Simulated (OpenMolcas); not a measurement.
**Multiconfigurational calculation for Ni³⁺**

System: Ni³⁺, among 6 point charges of −2 e at 1.88 Å, tetragonal octahedron (D4h), axial distortion 1.04, whose field is part of the energies.
Method: state-averaged CASSCF, active space 7 electrons in the shell 3d, basis ANO-RCC-VTZP, DKH2 scalar Hamiltonian, spin-orbit coupling by RASSI with atomic mean-field integrals (OpenMolcas).

The input:
```
&GATEWAY
Coord
1

Ni 0.0 0.0 0.0
Basis=ANO-RCC-VTZP
Group=XYZ
NoMove
AngMom=0.0 0.0 0.0
AMFI
XField
3 Angstrom 0
1.880000 0.000000 0.000000 -2.000000
0.000000 1.880000 0.000000 -2.000000
0.000000 0.000000 1.955200 -2.000000
&SEWARD
&RASSCF
FileOrb=start.orb
Symmetry=1
Spin=4
nActEl=7 0 0
Inactive=3 6
Ras2=5 0
CIRoot=10 10 1
SDav=10
CIMx=300
Iter=120 100
PrWF=0.3
OrbListing=Nothing
MaxOrb=0
>>> COPY $Project.JobIph JOB001
&RASSCF
FileOrb=start.orb
Symmetry=1
Spin=2
nActEl=7 0 0
Inactive=3 6
Ras2=5 0
CIRoot=40 40 1
SDav=40
CIMx=300
Iter=120 100
PrWF=0.3
OrbListing=Nothing
MaxOrb=0
>>> COPY $Project.JobIph JOB002
&RASSI
NrOfJobIphs=2 10 40
1 2 3 4 5 6 7 8 9 10
1 2 3 4 5 6 7 8 9 10 11 12 13 14 15 16 17 18 19 20 21 22 23 24 25 26 27
28 29 30 31 32 33 34 35 36 37 38 39 40
IphNames
JOB001
JOB002
EJob
SpinOrbit
DIPRint=1.0
SOCoupling=1000.0
Subsets=2
Property=9
'ANGMOM' 1 'ANGMOM' 2 'ANGMOM' 3 'MLTPL  1' 1 'MLTPL  1' 2 'MLTPL  1' 3
'AMFI' 1 'AMFI' 2 'AMFI' 3
SOProperty=3
'ANGMOM' 1 'ANGMOM' 2 'ANGMOM' 3
```

The file start.orb holds starting orbitals from an earlier step. A driver script formed the levels outside the program, from RASSI's spin-orbit matrix and the active-space energies, averaged over the components of each term or state.

Hardware: 1 thread of Arm Neoverse V2, 24 GiB of memory available, shared host.

Launched with:
```bash
OMP_NUM_THREADS=1 MOLCAS_MEM=1689 MOLCAS_PROJECT=a pymolcas a.inp > a.log  # once for each step of the input, in one work folder
```

Log (extracts):
```
--- SEWARD ---
Basis set label: NI.ANO-RCC...6S5P3D2F1G.

      Electronic valence basis set:
      ------------------
      Associated Effective Charge  28.000000 au
      Associated Actual Charge     28.000000 au
      Nuclear Model: Point charge

      Shell  nPrim  nBasis  Cartesian Spherical Contaminant
         s      21       6        X
         p      15       5        X
         d      10       3                 X
         f       6       2                 X
         g       4       1                 X
                  Relativistic Douglas-Kroll-Hess integrals:
                    - DKH order of Hamiltonian: 2
                    - DKH order of Properties : 0
                  Atomic mean-field integrals
--- RASSCF ---
Wave function specifications:
      -----------------------------

      Number of closed shell electrons          18
      Number of electrons in active shells       7
      Max number of holes in RAS1 space          0
      Max nr of electrons in RAS3 space          0
      Number of inactive orbitals                9
      Number of active orbitals                  5
      Number of secondary orbitals              45
      Spin quantum number                      1.5
      State symmetry                             1
Orbital specifications:
      -----------------------

      Symmetry species                           1   2
                                                ag  au
      Frozen orbitals                            0   0
      Inactive orbitals                          3   6
      Active orbitals                            5   0
      RAS1 orbitals                              0   0
      RAS2 orbitals                              5   0
      RAS3 orbitals                              0   0
      Secondary orbitals                        22  23
      Deleted orbitals                           0   0
      Number of basis functions                 30  29
      Number of CSFs                            10
      Number of root(s) required                10
      Iter CI   SX   CI       RASSCF       Energy    max ROT     max BLB   max BLB  Level Ln srch  Step   QN
          iter iter root      energy       change     param      element    value   shift minimum  type update
 Nr of preliminary CI iterations:   1
      Total energies have been shifted. Add                -1000.00 au
        1   1   10    0  -526.54149272    0.00E+00   1.75E-01*   8  16 1  6.71E-01*  0.00   0.00    SX    NO
        2   1   11    0  -526.89410715   -3.53E-01*  4.57E-02    6  12 2  4.10E-01*  0.46   0.00    SX    NO
        3   1   11    0  -526.96581910   -7.17E-02* -3.63E-02    4  10 2 -1.74E-01*  0.20   0.00    SX    NO
        4   1   11    0  -526.97996517   -1.41E-02* -2.07E-02    6  12 2  1.16E-01*  0.35   0.00    SX    NO
        5   1   11    0  -526.98591434   -5.95E-03*  7.49E-03    5  11 2 -6.65E-02*  0.26   0.63    QN   YES
        6   1    9    0  -526.98891863   -3.00E-03* -4.36E-04    5  11 2 -1.24E-03*  0.29   1.02    QN   YES
        7   1    7    0  -526.98891968   -1.05E-06* -2.40E-04    6  10 1  1.18E-04*  0.29   1.09    QN   YES
        8   1    7    0  -526.98891972   -4.17E-08* -1.49E-04    6  10 1  4.69E-05   0.29   1.46    QN   YES
        9   1    6    0  -526.98891972   -7.38E-09   1.33E-05    6  12 2  1.14E-05   0.29   1.07    QN   YES
      Convergence after  9 iterations
       10   1    6    0  -526.98891972   -1.54E-10   1.33E-05    3  11 1 -1.95E-06   0.29   1.07    QN   YES
      Natural orbitals and occupation numbers for root  1
      sym 1:   1.141066   1.858934   1.000000   1.858934   1.141066
      Natural orbitals and occupation numbers for root  2
      sym 1:   1.000000   1.177039   1.822961   1.822961   1.177039
      Natural orbitals and occupation numbers for root  3
      sym 1:   1.000000   1.177039   1.177039   1.822961   1.822961
::    RASSCF root number  1 Total energy:  -1527.02803080
::    RASSCF root number  2 Total energy:  -1527.02643023
::    RASSCF root number  3 Total energy:  -1527.02643023
::    RASSCF root number  4 Total energy:  -1527.01626094
::    RASSCF root number  5 Total energy:  -1527.01513732
::    RASSCF root number  6 Total energy:  -1527.01513732
::    RASSCF root number  7 Total energy:  -1527.00164494
::    RASSCF root number  8 Total energy:  -1526.92221398
::    RASSCF root number  9 Total energy:  -1526.92221398
::    RASSCF root number 10 Total energy:  -1526.91569751
--- RASSCF ---
Wave function specifications:
      -----------------------------

      Number of closed shell electrons          18
      Number of electrons in active shells       7
      Max number of holes in RAS1 space          0
      Max nr of electrons in RAS3 space          0
      Number of inactive orbitals                9
      Number of active orbitals                  5
      Number of secondary orbitals              45
      Spin quantum number                      0.5
      State symmetry                             1
Orbital specifications:
      -----------------------

      Symmetry species                           1   2
                                                ag  au
      Frozen orbitals                            0   0
      Inactive orbitals                          3   6
      Active orbitals                            5   0
      RAS1 orbitals                              0   0
      RAS2 orbitals                              5   0
      RAS3 orbitals                              0   0
      Secondary orbitals                        22  23
      Deleted orbitals                           0   0
      Number of basis functions                 30  29
      Number of CSFs                            40
      Number of root(s) required                40
      Iter CI   SX   CI       RASSCF       Energy    max ROT     max BLB   max BLB  Level Ln srch  Step   QN
          iter iter root      energy       change     param      element    value   shift minimum  type update
 Nr of preliminary CI iterations:   1
      Total energies have been shifted. Add                -1000.00 au
        1   1    9    0  -526.84668333    0.00E+00   4.25E-03    5  13 1 -1.21E-02*  0.28   0.00    SX    NO
        2   1   10    0  -526.84699138   -3.08E-04*  8.33E-04    4  12 2 -1.16E-02*  0.27   0.00    SX    NO
        3   1   10    0  -526.84703076   -3.94E-05*  8.42E-04    4  12 2  4.65E-03*  0.28   0.00    SX    NO
        4   1   10    0  -526.84704319   -1.24E-05*  4.53E-04    4  12 2 -3.41E-03*  0.27   0.00    SX    NO
        5   1    9    0  -526.84704779   -4.60E-06*  1.82E-04    4  12 2  1.99E-03*  0.27   0.62    QN   YES
        6   1    7    0  -526.84705063   -2.84E-06* -4.37E-05    6  10 1  1.84E-05   0.27   1.00    QN   YES
        7   1    5    0  -526.84705064   -2.52E-09  -5.83E-05    6  10 1  1.07E-05   0.27   2.14    QN   YES
      Convergence after  7 iterations
        8   1    5    0  -526.84705064   -1.18E-09  -5.83E-05    4  12 2  3.23E-06   0.27   2.14    QN   YES
      Natural orbitals and occupation numbers for root  1
      sym 1:   1.800870   1.148753   1.772241   1.772241   0.505895
      Natural orbitals and occupation numbers for root  2
      sym 1:   1.678667   0.603732   1.770604   1.770604   1.176393
      Natural orbitals and occupation numbers for root  3
      sym 1:   1.693283   1.306581   1.195325   1.693283   1.111528
::    RASSCF root number  1 Total energy:  -1526.92831288
::    RASSCF root number  2 Total energy:  -1526.92523659
::    RASSCF root number  3 Total energy:  -1526.92298592
::    RASSCF root number  4 Total energy:  -1526.92250218
::    RASSCF root number  5 Total energy:  -1526.92250218
::    RASSCF root number  6 Total energy:  -1526.92152540
::    RASSCF root number  7 Total energy:  -1526.92063447
::    RASSCF root number  8 Total energy:  -1526.92063447
::    RASSCF root number  9 Total energy:  -1526.91726735
::    RASSCF root number 10 Total energy:  -1526.89308053
::    RASSCF root number 11 Total energy:  -1526.89308053
::    RASSCF root number 12 Total energy:  -1526.89230092
::    RASSCF root number 13 Total energy:  -1526.88901707
::    RASSCF root number 14 Total energy:  -1526.88863767
::    RASSCF root number 15 Total energy:  -1526.88863767
::    RASSCF root number 16 Total energy:  -1526.88630028
::    RASSCF root number 17 Total energy:  -1526.88630028
::    RASSCF root number 18 Total energy:  -1526.88590182
::    RASSCF root number 19 Total energy:  -1526.88524447
::    RASSCF root number 20 Total energy:  -1526.88440669
::    RASSCF root number 21 Total energy:  -1526.87811286
::    RASSCF root number 22 Total energy:  -1526.87811286
::    RASSCF root number 23 Total energy:  -1526.87619877
::    RASSCF root number 24 Total energy:  -1526.87480666
::    RASSCF root number 25 Total energy:  -1526.87310822
::    RASSCF root number 26 Total energy:  -1526.87157716
::    RASSCF root number 27 Total energy:  -1526.87157716
::    RASSCF root number 28 Total energy:  -1526.87029023
::    RASSCF root number 29 Total energy:  -1526.79094364
::    RASSCF root number 30 Total energy:  -1526.79094364
--- RASSI ---
SPIN-FREE ENERGIES:
  (Shifted by EMIN (a.u.) =      -1527.0280308040)

 SF State       Relative EMIN(au)   Rel lowest level(eV)    D:o, cm**(-1)      L_eff

     1             0.0000000000        0.0000000000              0.0000         3.0
     2             0.0016005789        0.0435539707            351.2865         3.0
     3             0.0016005789        0.0435539707            351.2865         3.0
     4             0.0117698605        0.3202742198           2583.1858         3.0
     5             0.0128934881        0.3508496861           2829.7936         3.0
     6             0.0128934881        0.3508496861           2829.7936         3.0
     7             0.0263858666        0.7179960067           5791.0283         3.0
    11             0.0997179204        2.7134628464          21885.5538         4.0
    12             0.1027942151        2.7971730902          22560.7225         4.0
    13             0.1050448853        2.8584169461          23054.6875         4.1
    14             0.1055286220        2.8715800946          23160.8554         4.0
    15             0.1055286220        2.8715800946          23160.8554         4.0
     8             0.1058168198        2.8794223561          23224.1075         1.0
     9             0.1058168198        2.8794223561          23224.1075         1.0
    16             0.1065053999        2.8981595742          23375.2334         4.0
    17             0.1073963333        2.9224031064          23570.7707         4.1
    18             0.1073963333        2.9224031064          23570.7707         4.1
    19             0.1107634571        3.0140272140          24309.7689         4.0
    10             0.1123332913        3.0567445775          24654.3077         1.0
    20             0.1349502730        3.6721840015          29618.1614         3.6
    21             0.1349502730        3.6721840015          29618.1614         3.6
    22             0.1357298874        3.6933983915          29789.2670         2.8
    23             0.1390137335        3.7827563950          30509.9879         4.8
    24             0.1393931304        3.7930803106          30593.2559         4.8
    25             0.1393931304        3.7930803106          30593.2559         4.8
    26             0.1417305217        3.8566839701          31106.2540         4.4
    27             0.1417305217        3.8566839701          31106.2540         4.4
    28             0.1421289830        3.8675266541          31193.7062         4.9
    29             0.1427863322        3.8854140352          31337.9776         4.7
    30             0.1436241110        3.9082111582          31521.8488         4.9
    31             0.1499179391        4.0794749451          32903.1844         4.0
    32             0.1499179391        4.0794749451          32903.1844         4.0
    33             0.1518320344        4.1315601327          33323.2798         4.3
    34             0.1532241453        4.1694414011          33628.8128         2.2
    35             0.1549225840        4.2156582703          34001.5770         2.2
    36             0.1564536407        4.2573204480          34337.6051         2.6
    37             0.1564536407        4.2573204480          34337.6051         2.6
    38             0.1577405745        4.2923397000          34620.0544         2.6
    39             0.2370871611        6.4514703148          52034.6173         3.0
    40             0.2370871611        6.4514703148          52034.6173         3.0
Eigenvalues of complex Hamiltonian:
   -----------------------------------
  (Shifted by EMIN (a.u.) =      -1527.0280308040)

 SO State       Relative EMIN(au)   Rel lowest level(eV)    D:o, cm**(-1)     J-value

     1            -0.0038078940        0.0000000000              0.0000         4.0
     2            -0.0038078940        0.0000000000              0.0000         4.0
     3            -0.0023630754        0.0393155156            317.1010         3.9
     4            -0.0023630754        0.0393155156            317.1010         3.9
     5            -0.0009650973        0.0773564391            623.9218         2.4
     6            -0.0009650973        0.0773564391            623.9218         2.4
     7             0.0012709649        0.1382027899           1114.6807         3.2
     8             0.0012709649        0.1382027899           1114.6807         3.2
     9             0.0017886863        0.1522907075           1228.3074         2.6
    10             0.0017886863        0.1522907075           1228.3074         2.6
    11             0.0031405432        0.1890766084           1525.0057         2.5
    12             0.0031405432        0.1890766084           1525.0057         2.5
    13             0.0114546004        0.4153136301           3349.7303         2.2
    14             0.0114546004        0.4153136301           3349.7303         2.2
    15             0.0119860717        0.4297757011           3466.3748         3.0
    16             0.0119860717        0.4297757011           3466.3748         3.0
    17             0.0127343623        0.4501377239           3630.6056         3.0
    18             0.0127343623        0.4501377239           3630.6056         3.0
    19             0.0130869118        0.4597310867           3707.9813         2.1
    20             0.0130869118        0.4597310867           3707.9813         2.1
    21             0.0132724133        0.4647788385           3748.6941         2.4
    22             0.0132724133        0.4647788385           3748.6941         2.4
    23             0.0147724850        0.5055978702           4077.9218         2.3
    24             0.0147724850        0.5055978702           4077.9218         2.3
    25             0.0274382617        0.8502512098           6857.7385         2.3
    26             0.0274382617        0.8502512098           6857.7385         2.3
    27             0.0275021533        0.8519897887           6871.7611         2.2
    28             0.0275021533        0.8519897887           6871.7611         2.2
    29             0.0983978749        2.7811606536          22431.5734         3.1
    30             0.0983978749        2.7811606536          22431.5734         3.1
    31             0.1009953578        2.8518417648          23001.6551         3.7
    32             0.1009953578        2.8518417648          23001.6551         3.7
    33             0.1028201418        2.9014966668          23402.1489         2.6
    34             0.1028201418        2.9014966668          23402.1489         2.6
    35             0.1039472252        2.9321661676          23649.5151         2.3
    36             0.1039472252        2.9321661676          23649.5151         2.3
    37             0.1041457622        2.9375686353          23693.0889         3.7
    38             0.1041457622        2.9375686353          23693.0889         3.7
    39             0.1044874212        2.9468656490          23768.0744         1.9
    40             0.1044874212        2.9468656490          23768.0744         1.9
    41             0.1052327610        2.9671473804          23931.6576         1.9
Weights of the five most important spin-orbit-free states for each spin-orbit state.

 SO State  Total energy (au)           Spin-free states, spin, and weights
 -------------------------------------------------------------------------------------------------------
    1        -0.003808       1 1.5  0.5367    3 1.5  0.2219    2 1.5  0.2219    4 1.5  0.0068    5 1.5  0.0053
    2        -0.003808       1 1.5  0.5367    3 1.5  0.2219    2 1.5  0.2219    4 1.5  0.0068    5 1.5  0.0053
    3        -0.002363       1 1.5  0.6149    2 1.5  0.1645    3 1.5  0.1645    4 1.5  0.0231    6 1.5  0.0154
    4        -0.002363       1 1.5  0.6149    2 1.5  0.1645    3 1.5  0.1645    4 1.5  0.0231    6 1.5  0.0154
    5        -0.000965       2 1.5  0.4321    3 1.5  0.4321    1 1.5  0.0504    5 1.5  0.0358    6 1.5  0.0358
    6        -0.000965       2 1.5  0.4321    3 1.5  0.4321    1 1.5  0.0504    5 1.5  0.0358    6 1.5  0.0358
    7         0.001271       2 1.5  0.3710    3 1.5  0.3710    1 1.5  0.1039    4 1.5  0.0915    5 1.5  0.0288
    8         0.001271       2 1.5  0.3710    3 1.5  0.3710    1 1.5  0.1039    4 1.5  0.0915    5 1.5  0.0288
    9         0.001789       1 1.5  0.3156    2 1.5  0.2690    3 1.5  0.2690    6 1.5  0.0508    5 1.5  0.0508
   10         0.001789       1 1.5  0.3156    3 1.5  0.2690    2 1.5  0.2690    6 1.5  0.0508    5 1.5  0.0508
   11         0.003141       3 1.5  0.3586    2 1.5  0.3586    1 1.5  0.2500    4 1.5  0.0153    5 1.5  0.0081
   12         0.003141       3 1.5  0.3586    2 1.5  0.3586    1 1.5  0.2500    4 1.5  0.0153    5 1.5  0.0081
```

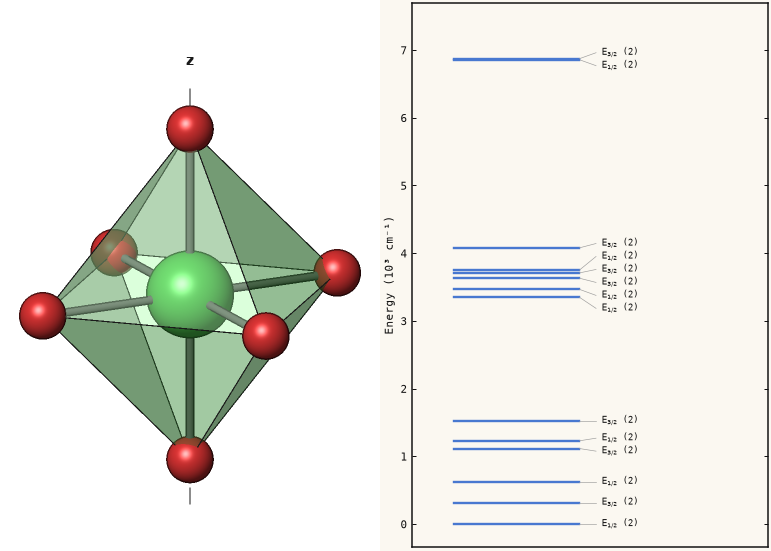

Figure 1. Ni³⁺ (3d⁷) among 6 point charges of −2 e at 1.88 Å, arranged as: tetragonal octahedron (D4h), axial distortion 1.04, with its levels. Labels give the representation in O, Td, D4 or D3 as the site allows (double group for half-integer spin) where it could be assigned and, in brackets, the degeneracy; spin-free states, where drawn, share the zero of the spin-orbit levels. The ground level is E₁/₂, a Kramers doublet, 100 % from states of spin multiplicity 4. Its principal g values are 2.50, 5.85 and 5.85, easy-plane. The next level lies at 317 cm⁻¹ (E₃/₂).

Summary:

- outcome: converged
- energy of the lowest spin-free term: −1527.02803 hartree
- energy of the lowest spin-orbit level: −1527.03184 hartree
- largest spread among components of a term: 0.0 cm⁻¹
- wall time: 9.1 s

Notes:

Without dynamic correlation the splittings between terms come out too large, often by 20 to 50 %. Limits: point charges lack covalency, field too small at true ligand charges; small active space favours high spin, ground spin may be wrong.
